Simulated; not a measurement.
## AlNi3: convergence and level of theory in optics

Aim: to see which settings the spectrum of AlNi3 depends on, and what each costs.

Calculated with an electronic-structure code; DFT, PBE, plane-wave PAW, default files, scalar-relativistic, independent-particle optical response without local fields.

### Step 1. The starting structure

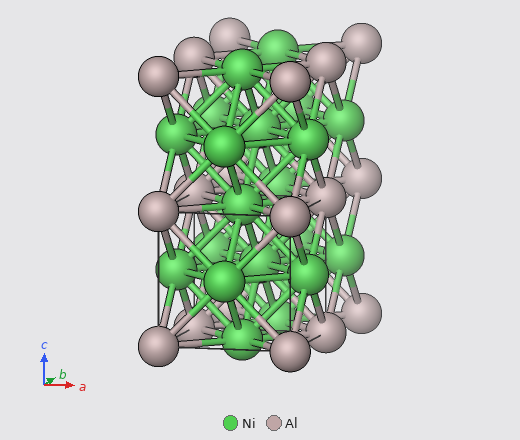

The starting structure, seen slightly off an axis (nickel green, aluminium light grey). 1×2×2 cells are drawn. Some periodic images of atoms are drawn too.

Coordinates:

```cif
data_structure
_symmetry_space_group_name_H-M 'P 1'
_symmetry_Int_Tables_number 1
_cell_length_a 3.5231
_cell_length_b 3.5231
_cell_length_c 3.5231
_cell_angle_alpha 90.000
_cell_angle_beta 90.000
_cell_angle_gamma 90.000
_cell_volume 43.73
loop_
_atom_site_label
_atom_site_type_symbol
_atom_site_fract_x
_atom_site_fract_y
_atom_site_fract_z
_atom_site_occupancy
Ni1 Ni 0.50000 0.50000 0.00000 1
Ni2 Ni 0.50000 0.00000 0.50000 1
Ni3 Ni 0.00000 0.50000 0.50000 1
Al4 Al 0.00000 0.00000 0.00000 1
```

### Step 2. Spectrum

The spectrum is a sum over vertical transitions between filled and empty bands at the fixed density, so many empty bands are needed.

Input file input.yaml:

```yaml
crystal:
  lattice:
    - [3.5230547267, 0.0, 0.0]
    - [0.0, 3.5230547267, 0.0]
    - [0.0, 0.0, 3.5230547267]
  atoms:
    - { symbol: Ni, position: [0.5, 0.5, 0.0], spin: 1.0 }
    - { symbol: Ni, position: [0.5, 0.0, 0.5], spin: 1.0 }
    - { symbol: Ni, position: [0.0, 0.5, 0.5], spin: 1.0 }
    - { symbol: Al, position: [0.0, 0.0, 0.0] }
magnetization:
  spin_polarized: true
kpoints:
  mp_grid: { grid: [8, 8, 8] }
scf:
  occupations: { method: fermi_dirac, width: 0.05 }
hamiltonian:
  xc: pbe
  pseudopotentials: { kind: paw }
output:
  optics:
    e_range: [0, 20]
    de: 0.05
    sigma: 0.15
    drude_damping: 0.03
    nscf_kmesh: { grid: [10, 10, 10] }
    bands: { spectra_wanted_up_to: 20 }
```

Started as:

```bash
> dft run input.yaml --threads 4 --pin off --max-ram 8192MiB --backend cpu --events-out ev --progress --plain --runs-dir out
```

Numbers of over 12 decimals in the logs are rounded to 6 here.

Log:

```text
[...]
Crystal: 4 atoms, lattice volume = 43.728 Å³
Basis set: ecut = 420 eV, 847 PW (Γ)
Bands: 36, of which v1, the nominal top of the filled ones, is band 29 counted from 1 (28 counted from 0)
[...]
Space group: Pm-3m (ITA 221), of the structure as read, at distance tolerance 3.5e-5 Å
[...]
k-points: 35 of 512
[...]
SCF 1 converged in 15 iterations: F = -18058.365775 eV  dr2 = 6.03e-14
[...]
SCF converged after 15 iterations
Magnetization: 0.7028 μB (28.8514 up, 28.1486 down)
[...]
Free energy (F): -18058.365775 eV
[...]
Fermi energy:    16.472192 eV
[...]
(head of the table of spectra)
# intraband_term = drude
# n_periodic_directions = 3
# eps1_interband_at_0(xx yy zz xy xz yz) = 121.430907 121.430907 121.430907 0.000000 -0.000000 -0.000000
# eps1_interband_at_0_completed(xx yy zz) = 121.565303 121.565303 121.565303
# k_sum = mesh_cells
# eps2_relative_error = 0.0014
# drude_weight_relative_error = 0.0066
# eps1_interband_at_0_relative_error = 0.0047
# f_sum_interband_n_eff(xx yy zz) = 19.651465 19.651465 19.651465
# f_sum_interband_n_eff_momentum_only(xx yy zz) = 12.635839 12.635839 12.635839
# fermi_ev = 16.477408
# fermi_mp_grid = 10 10 10
# fermi_mp_shift = 0 0 0
# occupation_method = fermi_dirac
# smearing_width_ev = 5e-2
# drude_damping_ev = 3e-2
# drude_plasma_energy_squared_ev2(xx yy zz xy xz yz) = 18.826031 18.826031 18.826031 -0.000000 0.000000 0.000000
# drude_plasma_energy_ev(xx yy zz) = 4.338897 4.338897 4.338897
# f_sum_intraband_n_eff(xx yy zz) = 0.597038 0.597038 0.597038
# f_sum_n_eff(xx yy zz) = 20.248504 20.248504 20.248504 of n_electrons = 57.000000
```

It took 1.9 min on 4 threads of Intel Xeon at 2.50GHz (Skylake/Cascade Lake), shared host; peak memory 1.6 GiB; 6.6 min of CPU time.

Numbers from this step:

- magnetization: 0.7028 μB
- absolute magnetization: 0.8779 μB
- site moments: 0.2601, 0.2601, 0.2601, -0.01573 μB
- main peak of the optical conductivity above 1 eV, first axis: 1.405 eV
- Drude plasma energy, first axis: 4.339 eV
- bands summed: 59
- spectra valid up to: 30.49 eV
- program's estimate of the k-sum error in Im epsilon: 0.14 %
- electrons in the f-sum: 20.25

The Im ε, any direction has structure finer than the step of the table below, so its rows give means over 2 eV, whole bins alone (the curve runs from 0.3 to 20 eV). Peaks (eV: height): 1.2: 49.8.

Table of Im ε, any direction by photon energy; means over each step:

| photon energy (eV) | Im ε, any direction |
| --- | --- |
| 2 | 27.3 |
| 4 | 7.74 |
| 6 | 6.65 |
| 8 | 4.23 |
| 10 | 2.63 |
| 12 | 2.34 |
| 14 | 1.87 |
| 16 | 1.48 |
| 18 | 0.943 |

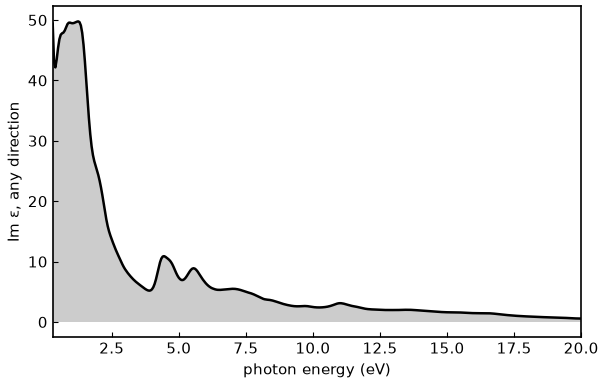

Im ε, any direction against photon energy.

### Step 3. Functional LDA

The cell stays as it is, so only the potential changes with the functional.

This step: DFT, LDA, plane-wave PAW, default files, scalar-relativistic, independent-particle optical response without local fields.

input.yaml: that of step 2 with these lines changed.

```diff
@@ -17,3 +17,3 @@
 hamiltonian:
-  xc: pbe
+  xc: lda
   pseudopotentials: { kind: paw }
```

Log:

```text
[...]
Crystal: 4 atoms, lattice volume = 43.728 Å³
Basis set: ecut = 420 eV, 847 PW (Γ)
Bands: 36, of which v1, the nominal top of the filled ones, is band 29 counted from 1 (28 counted from 0)
[...]
k-points: 35 of 512
[...]
SCF 1 converged in 15 iterations: F = -17834.865385 eV  dr2 = 1.57e-12
[...]
SCF converged after 15 iterations
Magnetization: 0.4904 μB (28.7452 up, 28.2548 down)
[...]
Free energy (F): -17834.865385 eV
[...]
Fermi energy:    16.050710 eV
[...]
(head of the table of spectra)
# intraband_term = drude
# n_periodic_directions = 3
[...]
# eps1_interband_at_0_completed(xx yy zz) = 193.336132 193.336132 193.336132
# k_sum = mesh_cells
# eps2_relative_error = 0.0087
# drude_weight_relative_error = 0.0140
# eps1_interband_at_0_relative_error = 0.0161
# f_sum_interband_n_eff(xx yy zz) = 19.598374 19.598374 19.598374
# f_sum_interband_n_eff_momentum_only(xx yy zz) = 12.654536 12.654536 12.654536
# fermi_ev = 16.052027
# fermi_mp_grid = 10 10 10
# fermi_mp_shift = 0 0 0
# occupation_method = fermi_dirac
# smearing_width_ev = 5e-2
# drude_damping_ev = 3e-2
[...]
# drude_plasma_energy_ev(xx yy zz) = 4.335400 4.335400 4.335400
# f_sum_intraband_n_eff(xx yy zz) = 0.596076 0.596076 0.596076
# f_sum_n_eff(xx yy zz) = 20.194450 20.194450 20.194450 of n_electrons = 57.000000
```

Run time: 95 s. Hardware: 4 threads; peak memory 1.6 GiB.

This step gave:

```
magnetization                                                : 0.4904 μB
absolute magnetization                                       : 0.5758 μB
site moments                                                 : 0.1764, 0.1764, 0.1764, -0.009175 μB
main peak of the optical conductivity above 1 eV, first axis : 1.411 eV
Drude plasma energy, first axis                              : 4.335 eV
spectra valid up to                                          : 30.52 eV
program's estimate of the k-sum error in Im epsilon          : 0.87 %
electrons in the f-sum                                       : 20.19
```

The Im ε has structure finer than the step of the table below, so its rows give means over 1 eV, whole bins alone (the curve runs from 0.3 to 20 eV). Peaks (eV: height): base run 1.2: 49.8; functional LDA 4.5: 11.5.

The runs together. Im ε against photon energy; means over each step:

| photon energy (eV) | base run | functional LDA |
| --- | --- | --- |
| 1 | 48.5 | 47.5 |
| 2 | 24.8 | 24.5 |
| 3 | 9.21 | 9.00 |
| 4 | 7.11 | 7.15 |
| 5 | 8.48 | 8.54 |
| 6 | 6.80 | 6.82 |
| 7 | 5.36 | 5.33 |
| 8 | 4.19 | 4.11 |
| 9 | 2.94 | 2.91 |
| 10 | 2.52 | 2.49 |
| 11 | 2.85 | 2.85 |
| 12 | 2.24 | 2.21 |
| 13 | 1.99 | 2.00 |
| 14 | 1.90 | 1.90 |
| 15 | 1.63 | 1.62 |
| 16 | 1.48 | 1.47 |
| 17 | 1.26 | 1.24 |
| 18 | 0.921 | 0.913 |
| 19 | 0.751 | 0.740 |

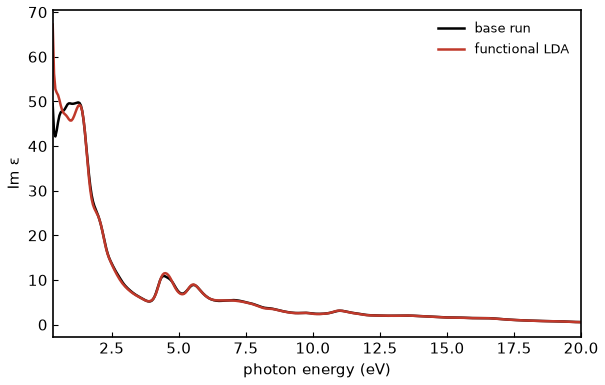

Im ε against photon energy.

The conductivity's main peak above 1 eV goes from 1.40 to 1.41 eV and the Drude plasma energy along the first axis stays at 4.34 eV, at about the same cost.

### Step 4. Functional r2SCAN

The geometry of step 2 again, with the functional and the cutoff changed.

One rung up from the GGA: a meta-GGA.

This step: DFT, r2SCAN, plane-wave PAW, default files, scalar-relativistic, independent-particle optical response without local fields.

input.yaml: that of step 3 with these lines changed.

```diff
@@ -17,3 +17,3 @@
 hamiltonian:
-  xc: lda
+  xc: r2scan
   pseudopotentials: { kind: paw }
```

Total energies of two functionals don't compare. The cutoff isn't typed and follows the default for these files.

Log:

```text
[...]
Crystal: 4 atoms, lattice volume = 43.728 Å³
Basis set: ecut = 500 eV, 1141 PW (Γ), exchange–correlation on 108×108×108 points (64 copies of the dense FFT grid, shifted against one another)
Bands: 36, of which v1, the nominal top of the filled ones, is band 29 counted from 1 (28 counted from 0)
[...]
k-points: 35 of 512
[...]
SCF 1 converged in 26 iterations: F = -18077.984603 eV  dr2 = 2.28e-13
[...]
SCF converged after 26 iterations
Magnetization: 0.8675 μB (28.9338 up, 28.0662 down)
[...]
Free energy (F): -18077.984603 eV
[...]
Fermi energy:    16.360154 eV
[...]
(head of the table of spectra)
# intraband_term = drude
# n_periodic_directions = 3
[...]
# eps1_interband_at_0_completed(xx yy zz) = 81.426810 81.426810 81.426810
# k_sum = mesh_cells
# eps2_relative_error = 0.0014
# drude_weight_relative_error = 0.0059
# eps1_interband_at_0_relative_error = 0.0079
# f_sum_interband_n_eff(xx yy zz) = 20.801061 20.801061 20.801061
# f_sum_interband_n_eff_momentum_only(xx yy zz) = 12.195559 12.195559 12.195559
# fermi_ev = 16.357721
# fermi_mp_grid = 10 10 10
# fermi_mp_shift = 0 0 0
# occupation_method = fermi_dirac
# smearing_width_ev = 5e-2
# drude_damping_ev = 3e-2
[...]
# drude_plasma_energy_ev(xx yy zz) = 4.402502 4.402502 4.402502
# f_sum_intraband_n_eff(xx yy zz) = 0.614671 0.614671 0.614671
# f_sum_n_eff(xx yy zz) = 21.415732 21.415732 21.415732 of n_electrons = 57.000000
```

The job ended after 2.9 min (4 threads; peak memory 1.9 GiB).

Numbers from this step:

```
magnetization                                                : 0.8675 μB
absolute magnetization                                       : 1.336 μB
site moments                                                 : 0.3529, 0.3529, 0.3529, -0.03439 μB
main peak of the optical conductivity above 1 eV, first axis : 1.443 eV
Drude plasma energy, first axis                              : 4.403 eV
bands summed                                                 : 60
spectra valid up to                                          : 35.33 eV
program's estimate of the k-sum error in Im epsilon          : 0.14 %
electrons in the f-sum                                       : 21.42
```

The Im ε has structure finer than the step of the table below, so its rows give means over 1 eV, whole bins alone (the curve runs from 0.3 to 20 eV). Peaks (eV: height): base run 1.2: 49.8; functional r2SCAN 1.0: 58.1.

The runs together. Im ε against photon energy; means over each step:

| photon energy (eV) | base run | functional r2SCAN |
| --- | --- | --- |
| 1 | 48.5 | 47.1 |
| 2 | 24.8 | 26.6 |
| 3 | 9.21 | 9.96 |
| 4 | 7.11 | 6.30 |
| 5 | 8.48 | 8.16 |
| 6 | 6.80 | 6.95 |
| 7 | 5.36 | 5.00 |
| 8 | 4.19 | 4.55 |
| 9 | 2.94 | 3.25 |
| 10 | 2.52 | 2.49 |
| 11 | 2.85 | 2.40 |
| 12 | 2.24 | 2.58 |
| 13 | 1.99 | 1.98 |
| 14 | 1.90 | 1.89 |
| 15 | 1.63 | 1.74 |
| 16 | 1.48 | 1.54 |
| 17 | 1.26 | 1.41 |
| 18 | 0.921 | 1.17 |
| 19 | 0.751 | 0.862 |

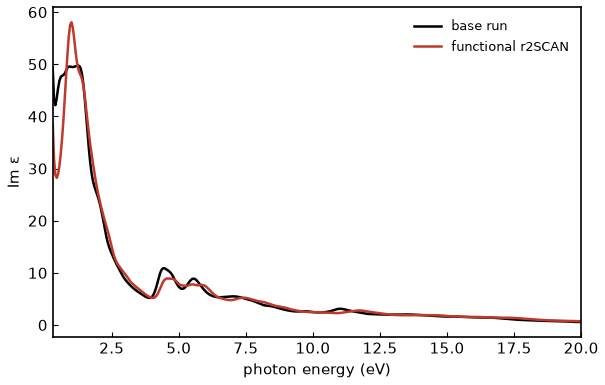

Im ε against photon energy.

The conductivity's main peak above 1 eV goes from 1.40 to 1.44 eV and the Drude plasma energy along the first axis goes from 4.34 to 4.40 eV, at 1.5 times the base run's time.

### Step 5. Cost and result

Times are for 4 threads of Intel Xeon at 2.50GHz (Skylake/Cascade Lake), shared host. The runs compared:

| no. | run | Drude plasma energy, first axis (eV) | main peak of the optical conductivity above 1 eV, first axis (eV) | time | memory (GiB) |
| --- | --- | --- | --- | --- | --- |
| 1 | spectrum | 4.339 | 1.405 | 1.9 min | 1.6 |
| 2 | functional LDA | 4.335 | 1.411 | 95 s | 1.6 |
| 3 | functional r2SCAN | 4.403 | 1.443 | 2.9 min | 1.9 |

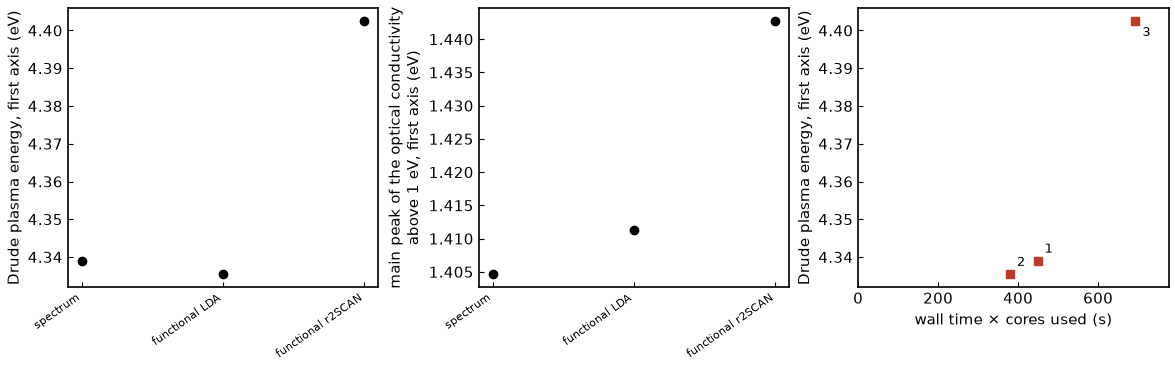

The series as plots; the last panel sets the first result against cost, with the runs numbered as in the table.

### Step 6. Outcome

```yaml
main_peak_of_the_optical_conductivity_above_1_ev_first_axis: 1.40 eV
drude_plasma_energy_first_axis: 4.34 eV
```

**Reading.** The Drude plasma energy along the first axis moves most in “functional r2SCAN” (+1 %). It changes by under 1 % in “functional LDA”. Along x the bare Drude plasma energy is 4.3 eV; Re ε first rises through zero at 0.63 eV, far lower, because interband transitions screen the carriers. Im ε is 48 there, so the loss peak at that energy is weak. Across the runs of step 5 the Drude plasma energy, first axis runs from 4.335 eV (functional LDA) to 4.403 eV (functional r2SCAN), while the wall time spans a factor of 1.8. In the base run ε includes the program's bounded estimate of what the bands above those summed add. The carriers' damping of 0.03 eV is typed, not computed; at 0.8 eV the carriers give 2 % of Im ε along the first axis; the rest comes from the sum over bands, which at low energy also holds close bands and the noise of the mesh. The magnetic state comes from one start and need not be the lowest. The Fermi-Dirac width of 0.05 eV acts as an electron temperature of 580 K in the carriers' term.

[Logs are printed without paths, hosts, clocks, repeated set-up lines and the standing remarks that a program may print on its own settings, such as how far it seeks lower states.]

[Hosts, paths, dates, database ids (printed as entryN), source tags and the programs' standing remarks are cut or masked in the printed files.]
